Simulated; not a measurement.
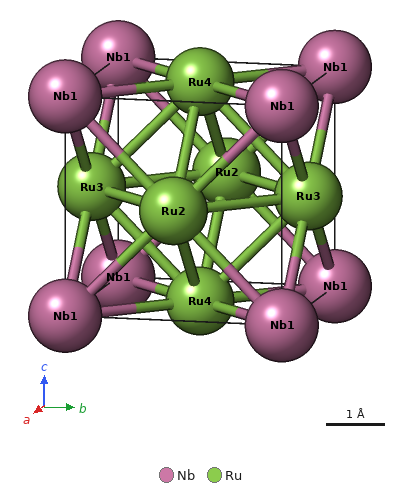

The structure (ball-and-stick view of the cell of the calculation, seen slightly off an axis; atoms are numbered from 1 in the order of the input). Near neighbours in the crystal (not all of them lie inside the picture): Nb has 12 Ru at 2.74 Å; Ru has 4 Nb at 2.74 Å and 8 Ru at 2.74 Å.

# Run report: NbRu$_{3}$, single-point calculation

System: NbRu$_{3}$ (Pm-3m, 4 atoms in the cell).
Method: DFT r2SCAN, scalar-relativistic, plane waves, PAW, no spin polarisation.

The structure derives from an entry of the Crystallography Open Database. Figures and captions count atoms from 1; the log counts them from 0 in places.

## The input
```yaml
crystal:
  lattice:
    - [3.88, 0.0, 0.0]
    - [0.0, 3.88, 0.0]
    - [0.0, 0.0, 3.88]
  atoms:
    - { symbol: Nb, position: [0.0, 0.0, 0.0] }
    - { symbol: Ru, position: [0.0, 0.5, 0.5] }
    - { symbol: Ru, position: [0.5, 0.0, 0.5] }
    - { symbol: Ru, position: [0.5, 0.5, 0.0] }
basis:
  ecutwfc: 500
  fft_grid_basis: typed
kpoints:
  mp_grid: { grid: [10, 10, 10] }
hamiltonian:
  xc: r2scan
  pseudopotentials: { kind: paw }
scf:
  occupations: { method: gaussian, width: 0.05 }
output:
  forces: true
  stress: true
  eigenvalues: true
  bader: true
  write_density: true
  volumetric_format: npy
```

Run as:
```bash
dft run input.yaml --threads 1 --pin off --max-ram 2560MiB --backend cpu --events-out ev --progress --plain --runs-dir out
```

## Log
```
Engine: dft, aarch64-unknown-linux-gnu
Pseudopotentials: kind: paw
Pseudopotential: Nb, paw, valence charge 13, recommended cutoff 500 eV (meta_gga), Nb.paw
Pseudopotential: Ru, paw, valence charge 16, recommended cutoff 500 eV (meta_gga), Ru.paw
Functional definition: r2SCAN
  parameter k0 = 0.174
  parameter k1 = 0.065
  parameter a1 = 4.9479
  exchange = r2scan_x(k0 = k0, k1 = k1, a1 = a1)
  correlation = r2scan_c
Crystal: 4 atoms, lattice volume = 58.411 Å³
Basis set: ecut = 500 eV, 1503 PW (Γ), exchange–correlation on 120×120×120 points (64 copies of the dense FFT grid, shifted against one another)
Bands: 37, of which v1, the nominal top of the filled ones, is band 31 counted from 1 (30 counted from 0)
Symmetry: 48 space group operations
Space group: Pm-3m (ITA 221), of the structure as read, at distance tolerance 3.9e-5 Å
k-points: 56 of 1000
Non-local potential: Nb, projectors of the file, l = 0: 3, l = 1: 2, l = 2: 2, l = 3: 1
Non-local potential: Ru, projectors of the file, l = 0: 3, l = 1: 2, l = 2: 2, l = 3: 1
PAW form: soft (Blöchl's): semilocal exchange-correlation on the pseudo side does not see the compensation charge
PAW frozen core: Nb, regenerated for the run's functional (the file was generated under x = pbe(κ = 0.804, μ = 0.2195149727645171), c = pbe(β = 0.06672455060314922))
PAW frozen core: Ru, regenerated for the run's functional (the file was generated under x = pbe(κ = 0.804, μ = 0.2195149727645171), c = pbe(β = 0.06672455060314922))
PAW one-centre angular grid: Nb, 590 points (default); XC on 160 Gauss nodes
PAW one-centre angular grid: Ru, 590 points (default); XC on 160 Gauss nodes
Initial density: superposition of atomic densities (neutral atoms: chi_scale 0, normalization atom), corrected by the library's trained network
Initial wavefunctions: pseudopotential atomic-orbital guess
Functional: x = r2scan, c = r2scan; τ floored in thin density (d = 2e-4 eV/Å³)
SCF iter   1: F=—  HF=-22236.331160 eV  |F-HF|=—  |Δ(HF+E_count)|=         —  Δρ=1.36e-2  dr2=1.41e-1  dr2_τ=4.40e-2  ethr=1.77e-3  ⟨swp⟩=5.4  Hψ=6850  notcnv=0
preconditioner: auto → Kerker (q_TF=auto, 2.748 Å⁻¹)  [metal: Δε(μ)=0.002 eV  Ē_g=4.889 eV  σ=0.050 eV  W_gap=0.02  n_scr=18 (ndim 8)  ℏωp=26.2 eV  f_vac=0.000  D(μ)=4.76/eV (n_scr^D=56)]
SCF iter   2: F=—  HF=-22236.332054 eV  |F-HF|=—  |Δ(HF+E_count)|=   8.94e-4  Δρ=6.55e-3  dr2=1.06e-2  dr2_τ=7.68e-3  ethr=2.31e-4  ⟨swp⟩=2.0  Hψ=2779  notcnv=0  defer=84
SCF iter   3: F=—  HF=-22236.332813 eV  |F-HF|=—  |Δ(HF+E_count)|=   7.59e-4  Δρ=3.23e-3  dr2=3.25e-3  dr2_τ=2.64e-4  ethr=1.75e-5  ⟨swp⟩=2.1  Hψ=2902  notcnv=0  defer=84
SCF iter   4: F=—  HF=-22236.332895 eV  |F-HF|=—  |Δ(HF+E_count)|=   8.15e-5  Δρ=5.86e-4  dr2=1.20e-4  dr2_τ=1.05e-5  ethr=5.33e-6  ⟨swp⟩=2.1  Hψ=2957  notcnv=0  defer=84
SCF iter   5: F=—  HF=-22236.332940 eV  |F-HF|=—  |Δ(HF+E_count)|=   4.50e-5  Δρ=1.39e-4  dr2=1.31e-5  dr2_τ=2.13e-6  ethr=1.98e-7  ⟨swp⟩=2.0  Hψ=3449  notcnv=0  defer=84
SCF iter   6: F=—  HF=-22236.332945 eV  |F-HF|=—  |Δ(HF+E_count)|=   5.18e-6  Δρ=3.12e-5  dr2=7.23e-7  dr2_τ=4.73e-8  ethr=2.15e-8  ⟨swp⟩=2.1  Hψ=2768  notcnv=0  defer=84
SCF iter   7: F=—  HF=-22236.332945 eV  |F-HF|=—  |Δ(HF+E_count)|=   2.50e-7  Δρ=1.53e-5  dr2=2.52e-7  dr2_τ=1.71e-8  ethr=1.64e-10  ⟨swp⟩=8.7  Hψ=8969  notcnv=0
SCF iter   8: F=-22236.332945 eV  HF=-22236.332945 eV  |F-HF|=1.59e-9  |Δ(HF+E_count)|=   2.99e-8  Δρ=2.71e-6  dr2=2.75e-9  dr2_τ=2.57e-10  ethr=1.64e-10  ⟨swp⟩=4.1  Hψ=6554  notcnv=0
SCF 1 converged in 8 iterations: F = -22236.332945 eV  dr2 = 2.75e-9
  greatest PAW one-centre occupation: 1.000 electrons in one spin orbital (limit 2), on the Nb atom at site 0 (counted from 0), in its partial waves of l = 0
```

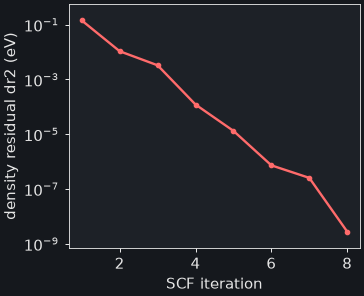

Convergence of the self-consistent field: density residual dr2 against the SCF iteration. The residual falls at every step.

```
SCF converged after 8 iterations
Free energy (F): -22236.332945 eV
Harris-Foulkes:  -22236.332945 eV  (|F-HF|=1.59e-9)
Internal energy: -22236.327667 eV  (E = F + TS)
E sigma→0 (E₀):  -22236.330306 eV
Entropy (-TS):   -0.005278 eV (-1.320 meV/atom)
Fermi energy:    21.606251 eV
--- Per-component energies (eV) ---
  E_band       = -303.514807
  E_kinetic    = 1938.811561
  E_local      = -4629.021912  (includes V_loc(G=0)·N_el)
  E_nonlocal   = 1147.856365
  E_hartree    = 1500.184411
  E_xc         = -723.112901
  E_vxc        = -1038.698663  (∫ρ·V_xc dr)
  E_paw        = -13527.313834  (= ΣΔE_a)
  E_vpaw       = -794.290485  (= ΣTr[D̂ρ^β])
  E_aug_tail   = 0.000277  (compensation charges beyond the density's cutoff)
  E_vtau       = 71.461795  (kinetic-family band-sum trace: ∫τ·v_τ [+ j·A + Jᵃ·Aᵃ] dr)
  E_ewald      = -7942.606336
  E_core_change = -1.125298  (= ΣΔE_core)
  E_smearing   = -0.005278  (= −TS)
  E_closure    = 0.000000  (closes the sum)
  Σ components = -22236.332945   (vs F -22236.332945, Δ=0.00e0)
--- Forces (eV/Å), atoms counted from 1 ---
  atom   1  Nb    -0.00000000     0.00000000     0.00000000
  atom   2  Ru     0.00000000    -0.00000000    -0.00000000
  atom   3  Ru     0.00000000    -0.00000000    -0.00000000
  atom   4  Ru     0.00000000    -0.00000000     0.00000000
  max |Σ_I F_I| component: 1.82e-28 eV/Å
--- Stress (GPa, compression-positive) ---
       -1.890209       0.000000      -0.000000
        0.000000      -1.890209       0.000000
       -0.000000       0.000000      -1.890209
  P = ⅓ Tr σ = -1.8902 GPa (-18.902 kbar)
--- Band table (eV; the first three rows and the last of 56) ---
  k-point 0: bands = ["-53.0324", "-52.8836", "-52.8836", "-35.0292", "-22.5084", "-22.5084", "-22.5084", "-22.0992", "-22.0992", "-22.0992", "-21.8925", "-21.8925", "-21.8925", "-10.3591", "-10.3591", "-10.3591", "14.0689", "15.6941", "15.6941", "15.8453", "16.2788", "16.2788", "16.2788", "19.7340", "19.7340", "19.7340", "22.0818", "22.0818", "23.4832", "23.9962", "23.9962", "23.9962", "25.4125", "25.4125", "25.7192", "25.7192", "25.7192"]
  k-point 1: bands = ["-53.0292", "-52.8868", "-52.8836", "-35.0294", "-22.4994", "-22.4994", "-22.4935", "-22.1020", "-22.1020", "-22.1003", "-21.9079", "-21.8986", "-21.8986", "-10.3683", "-10.3614", "-10.3614", "14.2160", "15.7921", "15.8078", "15.9409", "16.3429", "16.3842", "16.3842", "19.6213", "19.8084", "19.8084", "21.9587", "22.1053", "23.3501", "23.3722", "23.3722", "23.9966", "24.8930", "25.2935", "25.3049", "25.3049", "25.6092"]
  k-point 2: bands = ["-53.0199", "-52.8960", "-52.8835", "-35.0301", "-22.4744", "-22.4744", "-22.4505", "-22.1114", "-22.1114", "-22.1034", "-21.9525", "-21.9144", "-21.9144", "-10.3923", "-10.3676", "-10.3676", "14.6403", "16.0547", "16.1326", "16.2189", "16.5322", "16.6973", "16.6973", "19.3074", "20.0213", "20.0213", "21.6161", "22.1594", "22.2187", "22.2187", "22.9576", "23.7524", "23.9978", "24.6279", "24.6279", "25.0088", "25.1524"]
  k-point 55: bands = ["-52.9322", "-52.9322", "-52.9322", "-35.0253", "-22.7164", "-22.4499", "-22.4499", "-22.4499", "-21.9288", "-21.9288", "-21.8885", "-21.8885", "-21.8885", "-10.3838", "-10.3838", "-10.3838", "16.0073", "16.0073", "16.0073", "16.2663", "19.2592", "19.2592", "19.2592", "19.6496", "19.6496", "19.6496", "20.0614", "20.0614", "22.6582", "23.2004", "23.2004", "23.2004", "23.5180", "23.5180", "23.5180", "25.1900", "25.1900"]
--- Bader charges: 4 sites ---
  site symbol  charge [e]  shift [e]
     0     Nb      1.3542     0.0007
     1     Ru     -0.4514     0.0002
     2     Ru     -0.4514     0.0002
     3     Ru     -0.4514     0.0002
  estimated error of the sums over rays = 4.0e-4 e
```

## Results in brief

```csv
quantity,value
outcome,converged
space group (tolerance 0.01 Å),Pm-3m (221)
electrons treated,61
free energy,−22236.3329 eV
Fermi energy,21.606 eV
gap on the k-point mesh,none (metallic)
pressure,−1.89 GPa
largest force (length of the vector),under 0.001 eV/Å
hardware,"1 thread of Arm Neoverse N1, 98 GiB of memory available, shared host"
wall time,51 s
peak memory,0.5 GiB
```
